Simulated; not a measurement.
**Single-point calculation, with input and output: TaC**

System: TaC (2 atoms in the cell).
Method: DFT PBEsol, scalar-relativistic, plane waves, PAW, no spin polarisation.

The structure derives from an entry of the Crystallography Open Database. Figures and captions count atoms from 1; the log counts them from 0 in places.

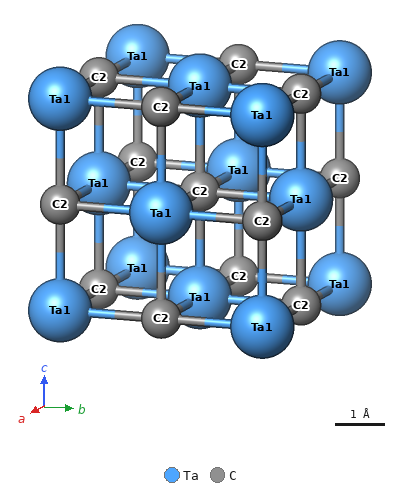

The input geometry (ball-and-stick view of the cell 4 times as large as that of the calculation, set on its symmetry axes, seen slightly off an axis; atoms are numbered from 1 in the order of the input). An atom can appear more than once, as a periodic image.

Key numbers

- outcome: converged
- space group (tolerance 0.01 Å): Fm-3m (225)
- electrons treated: 17
- free energy: −10054.5409 eV
- Fermi energy: 20.199 eV
- gap on the k-point mesh: none (metallic)
- pressure: −1.39 GPa
- largest force (length of the vector): under 0.001 eV/Å
- hardware: 4 threads of Intel Xeon @ 3.00GHz (Skylake/Cascade Lake), 32 GiB of memory available, shared host
- peak memory: 0.32 GiB

Spin–orbit coupling is left out, which matters for Ta.

Input file
```yaml
crystal:
  lattice:
    - [0.0, 2.223, 2.223]
    - [2.223, 0.0, 2.223]
    - [2.223, 2.223, 0.0]
  atoms:
    - { symbol: Ta, position: [0.0, 0.0, 0.0] }
    - { symbol: C, position: [0.5, 0.5, 0.5] }
basis:
  ecutwfc: 420
kpoints:
  mp_grid: { grid: [8, 8, 8] }
hamiltonian:
  xc: pbesol
scf:
  occupations: { method: gaussian, width: 0.1 }
output:
  forces: true
  stress: true
  eigenvalues: true
```

Command:
```bash
dft run input.yaml --threads 4 --pin off --max-ram 9216MiB --backend cpu --events-out ev --progress --plain --runs-dir out
```

Output
```
Engine: dft, x86_64-unknown-linux-gnu
Pseudopotentials: kind: paw
Pseudopotential: Ta, paw, valence charge 13, recommended cutoff 420 eV (normal), Ta.paw
Pseudopotential: C, paw, valence charge 4, recommended cutoff 420 eV (normal), C.paw
Functional definition: PBEsol
  exchange = pbesol_x
  correlation = pbesol_c
Crystal: 2 atoms, lattice volume = 21.971 Å³
Basis set: ecut = 420 eV, 411 PW (Γ), exchange–correlation on 48×48×48 points (8 copies of the dense FFT grid, shifted against one another)
Bands: 13, of which v1, the nominal top of the filled ones, is band 9 counted from 1 (8 counted from 0)
Symmetry: 48 space group operations
Space group: Fm-3m (ITA 225), of the structure as read, at distance tolerance 2.8e-5 Å
k-points: 29 of 512
Non-local potential: Ta, projectors of the file, l = 0: 3, l = 1: 2, l = 2: 2, l = 3: 1
Non-local potential: C, projectors of the file, l = 0: 2, l = 1: 2, l = 2: 1
PAW form: soft (Blöchl's): semilocal exchange-correlation on the pseudo side does not see the compensation charge
PAW frozen core: Ta, regenerated for the run's functional, and the local potential with it (the file was generated under x = pbe(κ = 0.804, μ = 0.2195149727645171), c = pbe(β = 0.06672455060314922))
PAW frozen core: C, regenerated for the run's functional, and the local potential with it (the file was generated under x = pbe(κ = 0.804, μ = 0.2195149727645171), c = pbe(β = 0.06672455060314922))
PAW one-centre angular grid: Ta, 590 points (default); XC on 64 Gauss nodes
PAW one-centre angular grid: C, 110 points (default); XC on 64 Gauss nodes
Initial density: superposition of atomic densities (neutral atoms: chi_scale 0, normalization atom), corrected by the library's trained network
Initial wavefunctions: pseudopotential atomic-orbital guess
Functional: x = pbesol(κ = 0.804, μ = 0.12345679012345678), c = pbesol(β = 0.046)
SCF iter   1: F=—  HF=-10054.545308 eV  |F-HF|=—  |Δ(HF+E_count)|=         —  Δρ=8.30e-3  dr2=1.79e-2  ethr=1.77e-3  ⟨swp⟩=5.4  Hψ=1974  notcnv=0
preconditioner: auto → none  [insulator: Δε(μ)=0.403 eV  Ē_g=10.347 eV  σ=0.100 eV  W_gap=0.83  n_scr=8 (ndim 8)  ℏωp=23.8 eV  f_vac=0.000  D(μ)=1.12/eV (n_scr^D=14)  ε∞_Penn≈6.3]
SCF iter   2: F=—  HF=-10054.541423 eV  |F-HF|=—  |Δ(HF+E_count)|=   3.89e-3  Δρ=2.92e-3  dr2=2.28e-3  ethr=1.05e-4  ⟨swp⟩=1.0  Hψ=610  notcnv=0
SCF iter   3: F=—  HF=-10054.540945 eV  |F-HF|=—  |Δ(HF+E_count)|=   4.78e-4  Δρ=4.22e-4  dr2=2.83e-5  ethr=1.34e-5  ⟨swp⟩=2.0  Hψ=453  notcnv=0
SCF iter   4: F=—  HF=-10054.540942 eV  |F-HF|=—  |Δ(HF+E_count)|=   3.75e-6  Δρ=6.15e-5  dr2=4.61e-7  ethr=1.66e-7  ⟨swp⟩=2.2  Hψ=476  notcnv=0
iter 5 did not close the SCF: its close was put off for the readings that it lacked (scf_convergence_deferred on its scf_iter line)
SCF iter   5: F=-10054.540942 eV  HF=-10054.540942 eV  |F-HF|=1.12e-9  |Δ(HF+E_count)|=   6.92e-8  Δρ=5.15e-6  dr2=2.96e-9  ethr=2.71e-9  ⟨swp⟩=2.3  Hψ=521  notcnv=0
SCF iter   6: F=-10054.540942 eV  HF=-10054.540942 eV  |F-HF|=1.07e-10  |Δ(HF+E_count)|=  5.35e-10  Δρ=7.63e-7  dr2=1.39e-10  ethr=1.74e-11  ⟨swp⟩=3.0  Hψ=1279  notcnv=0
SCF 1 converged in 6 iterations: F = -10054.540942 eV  dr2 = 1.39e-10
  greatest PAW one-centre occupation: 1.000 electrons in one spin orbital (limit 2), on the Ta atom at site 0 (counted from 0), in its partial waves of l = 0
```

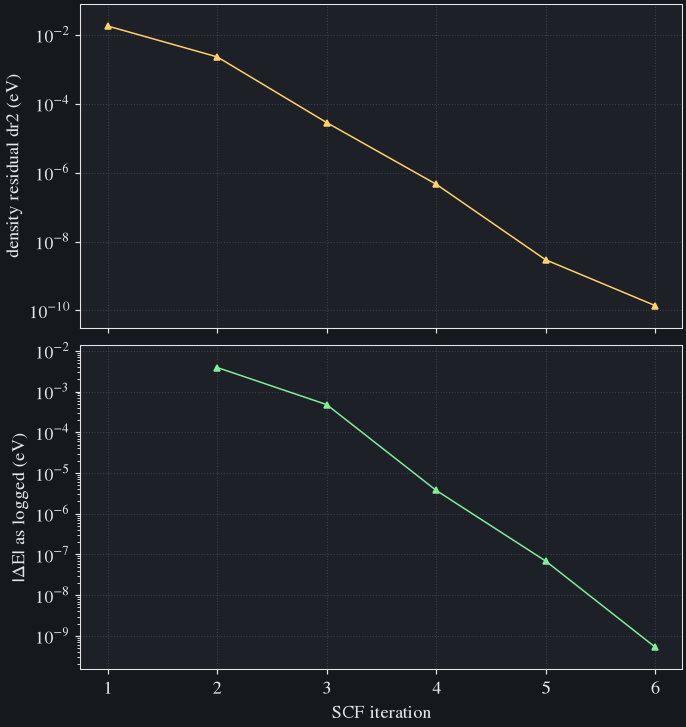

Convergence of the self-consistent field: density residual dr2 and size of the energy change against the SCF iteration. The residual falls at every step.

```
SCF converged after 6 iterations
Free energy (F): -10054.540942 eV
Harris-Foulkes:  -10054.540942 eV  (|F-HF|=1.07e-10)
Internal energy: -10054.535690 eV  (E = F + TS)
E sigma→0 (E₀):  -10054.538316 eV
Entropy (-TS):   -0.005252 eV (-2.626 meV/atom)
Fermi energy:    20.199419 eV
--- Per-component energies (eV) ---
  E_band       = -64.166463
  E_kinetic    = 457.055612
  E_local      = -550.961996  (includes V_loc(G=0)·N_el)
  E_nonlocal   = 43.791653
  E_hartree    = 186.825522
  E_xc         = -266.403266
  E_vxc        = -265.380756  (∫ρ·V_xc dr)
  E_paw        = -8367.980070  (= ΣΔE_a)
  E_vpaw       = -122.322090  (= ΣTr[D̂ρ^β])
  E_aug_tail   = 0.000135  (compensation charges beyond the density's cutoff)
  E_ewald      = -1557.098026
  E_core_change = 0.234747  (= ΣΔE_core)
  E_smearing   = -0.005252  (= −TS)
  E_closure    = -0.000000  (closes the sum)
  Σ components = -10054.540942   (vs F -10054.540942, Δ=0.00e0)
--- Forces (eV/Å), atoms counted from 1 ---
  atom   1  Ta    -0.00000000     0.00000000    -0.00000000
  atom   2  C      0.00000000    -0.00000000     0.00000000
  max |Σ_I F_I| component: 3.29e-30 eV/Å
--- Stress (GPa, compression-positive) ---
       -1.392695       0.000000      -0.000000
        0.000000      -1.392695      -0.000000
        0.000000      -0.000000      -1.392695
  P = ⅓ Tr σ = -1.3927 GPa (-13.927 kbar)
--- Band table (eV; the first three rows and the last of 29) ---
  k-point 0: bands = ["-48.6761", "-14.9474", "-14.9474", "-14.9474", "5.1908", "18.6275", "18.6275", "18.6275", "19.5457", "19.5457", "19.5457", "20.6474", "20.6474"]
  k-point 1: bands = ["-48.6691", "-15.0617", "-14.9588", "-14.9588", "5.6281", "17.0120", "17.5264", "17.5264", "19.3061", "19.3061", "20.3085", "22.8599", "22.8599"]
  k-point 2: bands = ["-48.6520", "-15.3287", "-14.9863", "-14.9863", "6.8117", "14.7510", "15.8789", "15.8789", "20.4142", "20.4142", "21.0292", "25.8263", "25.8263"]
  k-point 28: bands = ["-48.6116", "-15.4078", "-15.4078", "-15.2161", "8.2188", "14.6840", "14.9823", "14.9823", "21.6253", "21.6253", "24.1505", "25.0001", "26.4825"]
```
